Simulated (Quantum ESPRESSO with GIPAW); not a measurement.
# CaF2: NMR parameters from first principles, part 2 of 2

Wanted: NMR shieldings for each site of CaF2.

Quantum ESPRESSO with GIPAW; PBEsol.

So far. Step 2 (The SCF step): It converged in 18 cycles to an estimated accuracy of 9e-12 Ry, on 4 irreducible k-points.

### 3. Shieldings

Level of this step: DFT, PBEsol, plane-wave PAW (pslibrary 1.0.0 recipes), scalar-relativistic, GIPAW shieldings (Quantum ESPRESSO with GIPAW).

The job finds the current that a weak uniform field induces (applied as a long wave, q_gipaw) and the field that this current makes at each nucleus. On atoms with p or d valence electrons much of the paramagnetic part arises close to the nucleus, where the PAW partial waves rebuild the true states. pawproj makes the reconstruction use the PAW data sets' own projectors.

Contents of nmr.in:

```
&inputgipaw
  job = 'nmr'
  prefix = 'x'
  tmp_dir = './tmp/'
  restart_mode = 'from_scratch'
  verbosity = 'low'
  q_gipaw = 0.01
  spline_ps = .true.
  conv_threshold = 1.0d-11
  use_nmr_macroscopic_shape = .false.
  pawproj(1) = .true.
  pawproj(2) = .true.
/
```

Run with:

```bash
$ mpirun -np 4 gipaw.x -in nmr.in > nmr.out
```

The program printed:

```text
[banner, memory and clock lines left out]
[a note of our patched build left out]

     Parallelizing q-star over 1 images

     IMPORTANT: XC functional enforced from input :
     Exchange-correlation= PBESOL
                           (   1   4  10   8   0   0   0)
     Any further DFT definition will be discarded
     Please, verify this is what you really want

     Check: negative core charge=   -0.000003
[...]
projs nearly linearly dependent: l=0  n1,n2= 1, 2  s=  0.99168239
[...]
alpha_pv=     71.5361 eV

     spline_ps is .false., expect some extrapolation errors

     q-space interpolation up to    66.00 Rydberg

     GIPAW job: nmr
     NMR macroscopic correction: no
[...]
Computing the magnetic susceptibility     isolve=0    ethr=  0.1000E-10
     Starting from scratch
     k-point #    1 of     4      pool #  1    cpu time:       1.2
[...]
End of magnetic susceptibility calculation

     f-sum rule (1st term):
           -87.1436          0.0000          0.0000
             0.0000        -87.1396          0.0000
             0.0000          0.0000        -87.1311

     f-sum rule (2nd term):
            -4.0422          0.0000          0.0000
             0.0000         -4.0446          0.0000
             0.0000          0.0000         -4.0528

     f-sum rule (should be   -91.1682):
           -91.1857          0.0000          0.0000
             0.0000        -91.1842          0.0000
             0.0000          0.0000        -91.1839

[... susceptibilities left out ...]
     Contributions to the NMR chemical shifts: -------------------------------

     Macroscopic shape contribution in ppm:                    0.00
             0.0000          0.0000          0.0000
             0.0000          0.0000          0.0000
             0.0000          0.0000          0.0000

     Core contribution in ppm:

     Atom  1  Ca  pos: (  0.249092  0.450779  0.461745)  core sigma:        1264.01
     Atom  2  Ca  pos: (  0.750908  0.150260  0.717487)  core sigma:        1264.01
     Atom  3  Ca  pos: (  0.749092  0.450779  0.127871)  core sigma:        1264.01
     Atom  4  Ca  pos: (  0.250908  0.150260  1.051361)  core sigma:        1264.01
     Atom  5  F   pos: (  0.858532  0.150260  1.089449)  core sigma:         305.83
     Atom  6  F   pos: (  0.141468  0.450779  0.089783)  core sigma:         305.83
     Atom  7  F   pos: (  0.358532  0.150260  0.679398)  core sigma:         305.83
     Atom  8  F   pos: (  0.641468  0.450779  0.499833)  core sigma:         305.83
     Atom  9  F   pos: (  0.017967  0.450779  0.780182)  core sigma:         305.83
     Atom 10  F   pos: (  0.982033  0.150260  0.399050)  core sigma:         305.83
     Atom 11  F   pos: (  0.517967  0.450779  0.988666)  core sigma:         305.83
     Atom 12  F   pos: (  0.482033  0.150260  0.190566)  core sigma:         305.83

     Bare contribution in ppm:

     Atom  1  Ca  pos: (  0.249092  0.450779  0.461745)  bare sigma:         104.31
[...]
Atom  2  Ca  pos: (  0.750908  0.150260  0.717487)  bare sigma:         104.31
[...]
Atom  3  Ca  pos: (  0.749092  0.450779  0.127871)  bare sigma:         104.31
[...]
Atom  4  Ca  pos: (  0.250908  0.150260  1.051361)  bare sigma:         104.31
[...]
Atom  5  F   pos: (  0.858532  0.150260  1.089449)  bare sigma:          66.74
[...]
Atom  6  F   pos: (  0.141468  0.450779  0.089783)  bare sigma:          66.74
[...]
Atom  7  F   pos: (  0.358532  0.150260  0.679398)  bare sigma:          66.74
[...]
Atom  8  F   pos: (  0.641468  0.450779  0.499833)  bare sigma:          66.74
[...]
Atom  9  F   pos: (  0.017967  0.450779  0.780182)  bare sigma:          76.27
[...]
Atom 10  F   pos: (  0.982033  0.150260  0.399050)  bare sigma:          76.27
[...]
Atom 11  F   pos: (  0.517967  0.450779  0.988666)  bare sigma:          76.27
[...]
Atom 12  F   pos: (  0.482033  0.150260  0.190566)  bare sigma:          76.27
[...]
Diamagnetic contribution in ppm:

     Atom  1  Ca  pos: (  0.249092  0.450779  0.461745)  dia sigma:          -3.46
[...]
Atom  2  Ca  pos: (  0.750908  0.150260  0.717487)  dia sigma:          -3.46
[...]
Atom  3  Ca  pos: (  0.749092  0.450779  0.127871)  dia sigma:          -3.46
[...]
Atom  4  Ca  pos: (  0.250908  0.150260  1.051361)  dia sigma:          -3.46
[...]
Atom  5  F   pos: (  0.858532  0.150260  1.089449)  dia sigma:          43.30
[...]
Atom  6  F   pos: (  0.141468  0.450779  0.089783)  dia sigma:          43.30
[...]
Atom  7  F   pos: (  0.358532  0.150260  0.679398)  dia sigma:          43.30
[...]
Atom  8  F   pos: (  0.641468  0.450779  0.499833)  dia sigma:          43.30
[...]
Atom  9  F   pos: (  0.017967  0.450779  0.780182)  dia sigma:          43.07
[...]
Atom 11  F   pos: (  0.517967  0.450779  0.988666)  dia sigma:          43.07
[...]
Atom 12  F   pos: (  0.482033  0.150260  0.190566)  dia sigma:          43.07
[...]
Paramagnetic contribution in ppm:

     Atom  1  Ca  pos: (  0.249092  0.450779  0.461745)  para sigma:        -510.20
[...]
Atom  2  Ca  pos: (  0.750908  0.150260  0.717487)  para sigma:        -510.20
[...]
Atom  3  Ca  pos: (  0.749092  0.450779  0.127871)  para sigma:        -510.20
[...]
Atom  4  Ca  pos: (  0.250908  0.150260  1.051361)  para sigma:        -510.20
[...]
Atom  5  F   pos: (  0.858532  0.150260  1.089449)  para sigma:          70.63
[...]
Atom  6  F   pos: (  0.141468  0.450779  0.089783)  para sigma:          70.63
[...]
Atom  7  F   pos: (  0.358532  0.150260  0.679398)  para sigma:          70.63
[...]
Atom  8  F   pos: (  0.641468  0.450779  0.499833)  para sigma:          70.63
[...]
Atom  9  F   pos: (  0.017967  0.450779  0.780182)  para sigma:         117.84
[...]
Atom 10  F   pos: (  0.982033  0.150260  0.399050)  para sigma:         117.84
[...]
Atom 11  F   pos: (  0.517967  0.450779  0.988666)  para sigma:         117.84
[...]
Atom 12  F   pos: (  0.482033  0.150260  0.190566)  para sigma:         117.84
[...]
Paramagnetic US occ-occ contribution in ppm:

     Atom  1  Ca  pos: (  0.249092  0.450779  0.461745)  para_oo sigma:          -2.93
[...]
Atom  2  Ca  pos: (  0.750908  0.150260  0.717487)  para_oo sigma:          -2.93
[...]
Atom  3  Ca  pos: (  0.749092  0.450779  0.127871)  para_oo sigma:          -2.93
[...]
Atom  4  Ca  pos: (  0.250908  0.150260  1.051361)  para_oo sigma:          -2.93
[...]
Atom  5  F   pos: (  0.858532  0.150260  1.089449)  para_oo sigma:           1.17
[...]
Atom  6  F   pos: (  0.141468  0.450779  0.089783)  para_oo sigma:           1.17
[...]
Atom  7  F   pos: (  0.358532  0.150260  0.679398)  para_oo sigma:           1.17
[...]
Atom  8  F   pos: (  0.641468  0.450779  0.499833)  para_oo sigma:           1.17
[...]
Atom  9  F   pos: (  0.017967  0.450779  0.780182)  para_oo sigma:           0.79
[...]
Atom 10  F   pos: (  0.982033  0.150260  0.399050)  para_oo sigma:           0.79
[...]
Atom 11  F   pos: (  0.517967  0.450779  0.988666)  para_oo sigma:           0.79
[...]
Atom 12  F   pos: (  0.482033  0.150260  0.190566)  para_oo sigma:           0.79
[...]
Paramagnetic US L_R Q_R contribution in ppm:

     Atom  1  Ca  pos: (  0.249092  0.450779  0.461745)  para_lq sigma:         263.01
[...]
Atom  2  Ca  pos: (  0.750908  0.150260  0.717487)  para_lq sigma:         263.01
[...]
Atom  3  Ca  pos: (  0.749092  0.450779  0.127871)  para_lq sigma:         263.01
[...]
Atom  4  Ca  pos: (  0.250908  0.150260  1.051361)  para_lq sigma:         263.01
[...]
Atom  5  F   pos: (  0.858532  0.150260  1.089449)  para_lq sigma:        -311.53
[...]
Atom  6  F   pos: (  0.141468  0.450779  0.089783)  para_lq sigma:        -311.53
[...]
Atom  7  F   pos: (  0.358532  0.150260  0.679398)  para_lq sigma:        -311.53
[...]
Atom  8  F   pos: (  0.641468  0.450779  0.499833)  para_lq sigma:        -311.53
[...]
Atom  9  F   pos: (  0.017967  0.450779  0.780182)  para_lq sigma:        -316.47
[...]
Atom 10  F   pos: (  0.982033  0.150260  0.399050)  para_lq sigma:        -316.47
[...]
Atom 11  F   pos: (  0.517967  0.450779  0.988666)  para_lq sigma:        -316.47
[...]
Atom 12  F   pos: (  0.482033  0.150260  0.190566)  para_lq sigma:        -316.47
[...]
Total NMR chemical shifts in ppm: ---------------------------------------
     (adopting the Simpson convention for anisotropy and asymmetry)-----------

     Atom  1  Ca  pos: (  0.249092  0.450779  0.461745)  Total sigma:        1114.73
          1110.8865         -0.0000         14.0927
            -0.0000       1106.5402         -0.0000
            16.0999         -0.0000       1126.7720

     Ca      1    anisotropy:     31.73    eta:    0.2254
[...]
Atom  2  Ca  pos: (  0.750908  0.150260  0.717487)  Total sigma:        1114.73
[... its tensor is left out ...]
     Atom  3  Ca  pos: (  0.749092  0.450779  0.127871)  Total sigma:        1114.73
[... its tensor is left out ...]
     Atom  4  Ca  pos: (  0.250908  0.150260  1.051361)  Total sigma:        1114.73
[... its tensor is left out ...]
     Atom  5  F   pos: (  0.858532  0.150260  1.089449)  Total sigma:         176.14
           150.4421         -0.0000        -11.7145
            -0.0000        167.5526          0.0000
           -10.9988          0.0000        210.4282

     F       5    anisotropy:     54.55    eta:    0.5277
[...]
Atom  6  F   pos: (  0.141468  0.450779  0.089783)  Total sigma:         176.14
[... its tensor is left out ...]
     Atom  7  F   pos: (  0.358532  0.150260  0.679398)  Total sigma:         176.14
[... its tensor is left out ...]
     Atom  8  F   pos: (  0.641468  0.450779  0.499833)  Total sigma:         176.14
[... its tensor is left out ...]
     Atom  9  F   pos: (  0.017967  0.450779  0.780182)  Total sigma:         227.33
           249.3854         -0.0000        -15.5296
            -0.0000        234.0199         -0.0000
           -14.5421         -0.0000        198.5967

     F       9    anisotropy:    -49.28    eta:    0.5930
[...]
Atom 10  F   pos: (  0.982033  0.150260  0.399050)  Total sigma:         227.33
[... its tensor is left out ...]
     Atom 11  F   pos: (  0.517967  0.450779  0.988666)  Total sigma:         227.33
[... its tensor is left out ...]
     Atom 12  F   pos: (  0.482033  0.150260  0.190566)  Total sigma:         227.33
[... its tensor is left out ...]
```

The job ended after 3.7 min (4 MPI ranks of Arm Neoverse V1, shared host; peak memory 0.49 GiB).

The f-sum rule is met to 0.017 of 91.2 (0.02 %). Converged shieldings require that this miss be small, but a small miss does not prove them.

From the symmetric part of each tensor, with principal values σ11 ≤ σ22 ≤ σ33: σ_iso is their mean, the span is σ33 − σ11 and the skew 3(σ_iso − σ22)/span. (gipaw.x prints an anisotropy in another convention.)

```tsv
site	atom no.	atoms in cell	σ_iso (ppm)	span (ppm)	skew
Ca	1	4	1115	34	0.72
F(1)	5	4	176.1	64.1	0.40
F(2)	9	4	227.3	59.0	-0.34
```

The macroscopic shape term is switched off. For a spherical sample the valence susceptibility of this run would add about 9 ppm to every site, a rough estimate, since the susceptibility converges slowly and lacks part of the PAW terms. Differences within the crystal don't depend on it, but shieldings of different compounds can't be compared to better than a few ppm without it.

In this run the largest span is that of F(1) (site symmetry m), with principal values 148.4, 167.6 and 212.5 ppm.

How the isotropic values are made up (ppm). The core part is that of the free atom's core; bare is the current of the smooth valence states; the last two are what the PAW spheres add to the diamagnetic and the paramagnetic current:

```tsv
site	core	bare	reconstruction, dia	reconstruction, para
Ca	1264.0	104.3	-3.5	-250.1
F(1)	305.8	66.7	43.3	-239.7
F(2)	305.8	76.3	43.1	-197.8
```

43Ca also has a quadrupolar coupling here. It is not given: on PAW files the efg job of this gipaw.x leaves out the augmentation charge of neighbouring atoms and can miss by tens of per cent.

### 4. Sites, surroundings and shifts

Covalently bonded atoms count as neighbours within 1.18 times the sum of their radii. Otherwise a cation's neighbours lie within 1.2 times its shortest bond (1.3 for large cations, each anion's radius taken off where they differ), and an anion's are the cations that count it.

```tsv
site	atom no.	atoms in cell	surroundings	bonds (Å)	σ_iso (ppm)
Ca	1	4	CaF9	2.29 to 2.77	1115
F(1)	5	4	bound to Ca4	2.29 to 2.34	176.1
F(2)	9	4	bound to Ca5	2.33 to 2.77	227.3
```

By surroundings the F shieldings are 4-coordinate: 176.1; 5-coordinate: 227.3 ppm.

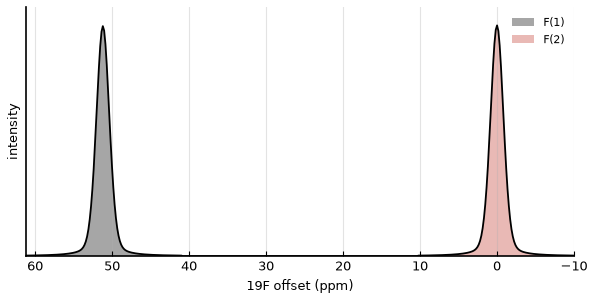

Simulated spectrum: 19F MAS at 100 kHz, 23.5 T (941.8 MHz), lines broadened by 2 ppm; the axis counts ppm from the isotropic position of F(2), as −Δσ; rigid lattice, with dipolar and J couplings left out. Lines over 1.5 % of the strongest (ppm: area): 51.2: 1.00, 0.0: 1.00.

At this broadening the 2 isotropic lines are resolved; in a real sample the residual dipolar coupling among these abundant spins may hide that.

### 5. Cost against result

Each row names what was changed: another mesh tests the sampling of the zone; another functional shows how far the paramagnetic term hangs on the exchange-correlation form.

Changes of σ_iso (ppm) against the run above (PBEsol, cutoffs 55 and 330 Ry, mesh 3×4×2, 17 min). Times are CPU times of pw.x and gipaw.x together, on 4 MPI ranks of Arm Neoverse V1, shared host; on a shared host they are rough.

```tsv
run	CPU time	f-sum miss	Ca	F(1)	F(2)
mesh 3×5×3	50 min	0.018	-0.2	-0.3	-0.5
LDA	15 min	0.017	-16.0	-12.8	-11.7
```

The largest move is -16.0 ppm, on Ca, from LDA.

### 6. Outcome

```
19F shielding without shape term  : 176.1, 227.3 ppm
43Ca shielding without shape term : 1115 ppm
```

19F has 2 sites, in the ratio 1:1: F(1) (bound to Ca4) at a shielding of 176.1 and F(2) (bound to Ca5) at a shielding of 227.3 ppm, shape term left out. A shift needs a reference, δ = σ_ref − σ, fixed on measured compounds; for 19F of this kind at this level too few were at hand, or they scattered too widely about a line, so none is given. Going to mesh 3×5×3 changes no isotropic shielding by more than 0.49 ppm, so the main run is converged in that respect. A higher cutoff was not carried through on these files. The largest change with the functional is 16.0 ppm in absolute shielding; part of that drops out once each functional has its own reference line. Semilocal functionals place the empty 3d states of Ca too low, which is known to deshield neighbouring F too much. This build of gipaw.x prints that it is not audited and that its numbers are no references by themselves. It also reports spline_ps as false although the input sets it; why was not traced.

[Banner, clock, file and message-heading lines were taken out of the pw.x and gipaw.x logs.]

[Logs are printed without paths, hosts, clocks, repeated set-up lines and the standing remarks that a program may print on its own settings, such as how far it seeks lower states.]

[Hosts, paths, dates, database ids (printed as entryN), source tags and the programs' standing remarks are cut or masked in the printed files.]

[Where no reference line passes its bar on scatter, no shift is given, so a measured shift of this compound may stand uncompared.]

[This study's Quantum ESPRESSO runs used a patched development version (8.0dev).]
